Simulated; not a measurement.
# Single-point calculation, with input and output: Li3Pb

The run: single-point calculation of Li3Pb (4 atoms in the cell). Method and program: DFT LDA, scalar-relativistic, plane waves, PAW, no spin polarisation.

The structure derives from a Materials Project entry.

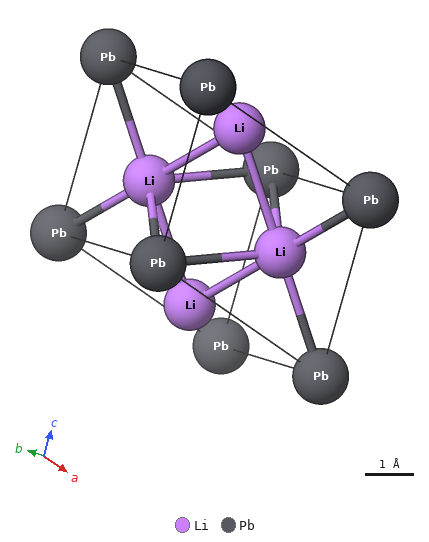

**Figure 1.** The structure as given in the input (ball-and-stick view of the cell of the calculation, seen slightly off an axis). Near neighbours in the crystal (not all of them lie inside the picture): Li has 4 Li at 2.87 Å and 4 Pb at 2.87 Å; Li has 8 Li at 2.87 Å; Pb has 8 Li at 2.87 Å.

The input
```yaml
crystal:
  lattice:
    - [4.67148546, 0.0, 0.0]
    - [0.0, 4.67148546, 0.0]
    - [-2.33574273, -2.33574273, 3.34429219]
  atoms:
    - { symbol: Li, position: [0.25, 0.75, 0.5] }
    - { symbol: Li, position: [0.75, 0.25, 0.5] }
    - { symbol: Li, position: [0.5, 0.5, 0.0] }
    - { symbol: Pb, position: [0.0, 0.0, 0.0] }
basis:
  ecutwfc: 420
  fft_grid_basis: typed
kpoints:
  mp_grid: { grid: [10, 10, 10] }
hamiltonian:
  xc: lda
scf:
  occupations: { method: gaussian, width: 0.05 }
output:
  forces: true
  stress: true
  eigenvalues: true
  bader: true
  write_density: true
  volumetric_format: npy
```

Run on 1 thread of Arm Neoverse N1, 16 GiB of memory available, shared host.

Command:
```bash
dft run input.yaml --threads 1 --pin off --max-ram 2560MiB --backend cpu --events-out ev --progress --plain --runs-dir out
```

The program's output
```
Engine: dft, aarch64-unknown-linux-gnu
Pseudopotentials: kind: paw
Pseudopotential: Li, paw, valence charge 3, recommended cutoff 420 eV (normal), Li.paw
Pseudopotential: Pb, paw, valence charge 14, recommended cutoff 420 eV (normal), Pb.paw
Functional definition: SPW92
  exchange = slater_x
  correlation = pw_c
Crystal: 4 atoms, lattice volume = 72.982 Å³
Basis set: ecut = 420 eV, 1435 PW (Γ)
Bands: 16, of which v1, the nominal top of the filled ones, is band 12 counted from 1 (11 counted from 0)
Symmetry: 16 space group operations
Space group: I4/mmm (ITA 139), of the structure as read, at distance tolerance 4.2e-5 Å
k-points: 102 of 1000
Non-local potential: Li, projectors of the file, l = 0: 3, l = 1: 2, l = 2: 1
Non-local potential: Pb, projectors of the file, l = 0: 2, l = 1: 2, l = 2: 2, l = 3: 2
PAW form: soft (Blöchl's): semilocal exchange-correlation on the pseudo side does not see the compensation charge
PAW frozen core: Pb, regenerated for the run's functional, and the local potential with it (the file was generated under x = pbe(κ = 0.804, μ = 0.2195149727645171), c = pbe(β = 0.06672455060314922))
PAW one-centre angular grid: Li, 110 points (default); XC on 64 Gauss nodes
PAW one-centre angular grid: Pb, 590 points (default); XC on 64 Gauss nodes
Initial density: superposition of atomic densities (neutral atoms: chi_scale 0, normalization atom), corrected by the library's trained network
Initial wavefunctions: pseudopotential atomic-orbital guess
Functional: x = slater, c = lda
SCF iter   1: F=—  HF=-12208.847841 eV  |F-HF|=—  |Δ(HF+E_count)|=         —  Δρ=5.39e-3  dr2=1.04e-2  ethr=1.77e-3  ⟨swp⟩=5.9  Hψ=8162  notcnv=0
preconditioner: auto → Kerker (q_TF=auto, 2.251 Å⁻¹)  [metal: Δε(μ)=0.002 eV  Ē_g=14.839 eV  σ=0.050 eV  W_gap=0.02  n_scr=14 (ndim 8)  ℏωp=17.9 eV  f_vac=0.000  D(μ)=1.72/eV (n_scr^D=14)]
SCF iter   2: F=—  HF=-12208.835321 eV  |F-HF|=—  |Δ(HF+E_count)|=   1.25e-2  Δρ=2.63e-3  dr2=2.69e-3  ethr=4.51e-5  ⟨swp⟩=2.0  Hψ=3995  notcnv=0  defer=21
SCF iter   3: F=—  HF=-12208.832555 eV  |F-HF|=—  |Δ(HF+E_count)|=   2.77e-3  Δρ=3.55e-4  dr2=1.33e-4  ethr=1.17e-5  ⟨swp⟩=2.0  Hψ=3014  notcnv=0  defer=21
SCF iter   4: F=—  HF=-12208.832520 eV  |F-HF|=—  |Δ(HF+E_count)|=   3.46e-5  Δρ=4.41e-5  dr2=2.37e-6  ethr=5.78e-7  ⟨swp⟩=2.0  Hψ=1939  notcnv=0  defer=21
SCF iter   5: F=—  HF=-12208.832520 eV  |F-HF|=—  |Δ(HF+E_count)|=   2.43e-7  Δρ=1.07e-5  dr2=9.68e-8  ethr=1.03e-8  ⟨swp⟩=2.0  Hψ=1877  notcnv=0  defer=21
SCF iter   6: F=-12208.832520 eV  HF=-12208.832520 eV  |F-HF|=4.75e-9  |Δ(HF+E_count)|=   3.96e-8  Δρ=3.94e-6  dr2=1.19e-8  ethr=4.21e-10  ⟨swp⟩=4.4  Hψ=6644  notcnv=0
SCF 1 converged in 6 iterations: F = -12208.832520 eV  dr2 = 1.19e-8
  greatest PAW one-centre occupation: 1.000 electrons in one spin orbital (limit 2), on the Li atom at site 1 (counted from 0), in its partial waves of l = 0
SCF converged after 6 iterations
Free energy (F): -12208.832520 eV
Harris-Foulkes:  -12208.832520 eV  (|F-HF|=4.75e-9)
Internal energy: -12208.830397 eV  (E = F + TS)
E sigma→0 (E₀):  -12208.831459 eV
Entropy (-TS):   -0.002123 eV (-0.531 meV/atom)
Fermi energy:    5.292977 eV
--- Per-component energies (eV) ---
  E_band       = -333.730056
  E_kinetic    = 358.501639
  E_local      = -1608.449141  (includes V_loc(G=0)·N_el)
  E_nonlocal   = 254.221287
  E_hartree    = 606.802652
  E_xc         = -250.383296
  E_vxc        = -174.507026  (∫ρ·V_xc dr)
  E_paw        = -10161.583683  (= ΣΔE_a)
  E_vpaw       = -377.105414  (= ΣTr[D̂ρ^β])
  E_aug_tail   = 0.000104  (compensation charges beyond the density's cutoff)
  E_ewald      = -1407.862245
  E_core_change = -0.077714  (= ΣΔE_core)
  E_smearing   = -0.002123  (= −TS)
  E_closure    = 0.000000  (closes the sum)
  Σ components = -12208.832520   (vs F -12208.832520, Δ=0.00e0)
--- Forces (eV/Å), atoms counted from 1 ---
  atom   1  Li     0.00000000     0.00000000     0.00000000
  atom   2  Li     0.00000000     0.00000000     0.00000000
  atom   3  Li     0.00000000    -0.00000000     0.00000000
  atom   4  Pb    -0.00000000    -0.00000000     0.00000000
  max |Σ_I F_I| component: 2.08e-17 eV/Å
--- Stress (GPa, compression-positive) ---
       -1.774134       0.000000       0.000000
        0.000000      -1.774134       0.000000
        0.000000       0.000000      -1.888674
  P = ⅓ Tr σ = -1.8123 GPa (-18.123 kbar)
--- Band table (eV; the first three rows and the last of 102) ---
  k-point 0: bands = ["-40.1527", "-39.6497", "-39.6416", "-10.8452", "-10.8439", "-10.8439", "-10.8042", "-10.8021", "-3.5891", "6.6292", "6.6292", "6.6568", "7.8438", "8.8786", "8.8786", "8.9144"]
  k-point 1: bands = ["-40.1526", "-39.6495", "-39.6418", "-10.8452", "-10.8414", "-10.8414", "-10.8033", "-10.8033", "-3.5200", "5.8774", "6.0937", "6.0937", "8.7345", "8.9261", "9.3822", "9.5795"]
  k-point 2: bands = ["-40.1524", "-39.6490", "-39.6425", "-10.8451", "-10.8349", "-10.8349", "-10.8063", "-10.8008", "-3.3241", "4.7821", "5.2618", "5.2618", "8.1085", "8.9561", "10.2872", "10.6120"]
  k-point 101: bands = ["-40.1519", "-39.6463", "-39.6455", "-10.8350", "-10.8269", "-10.8166", "-10.8120", "-10.7963", "-2.6180", "3.0747", "3.4387", "3.6420", "8.0306", "10.1154", "10.2099", "11.4979"]
--- Bader charges: 4 sites ---
  site symbol  charge [e]  shift [e]
     0     Li      0.7997     0.0007
     1     Li      0.7997     0.0007
     2     Li      0.8140     0.0001
     3     Pb     -2.4134     0.0016
  estimated error of the sums over rays = 1.8e-4 e
```

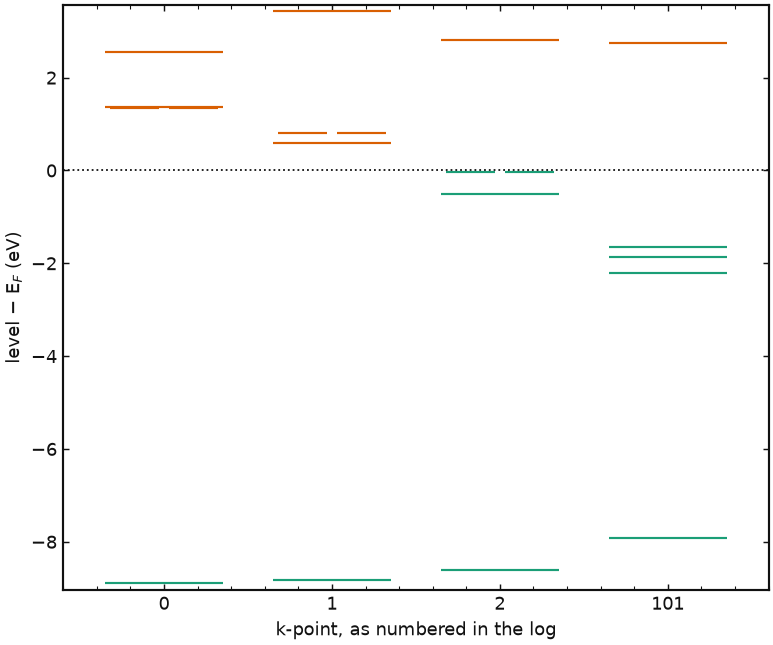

**Figure 2.** Kohn–Sham levels near the Fermi level (dotted) at the few k-points that the log prints; levels within 0.02 eV of each other stand side by side. The system is metallic on the full mesh.

Results in brief

| quantity | value |
| --- | --- |
| outcome | converged |
| space group (tolerance 0.01 Å) | I4/mmm (139) |
| electrons treated | 23 |
| free energy | −12208.8325 eV |
| Fermi energy | 5.293 eV |
| gap on the k-point mesh | none (metallic) |
| pressure | −1.81 GPa |
| largest force (length of the vector) | under 0.001 eV/Å |
| wall time | 42 s |
| peak memory | 0.37 GiB |

Spin–orbit coupling is left out, which matters for Pb.
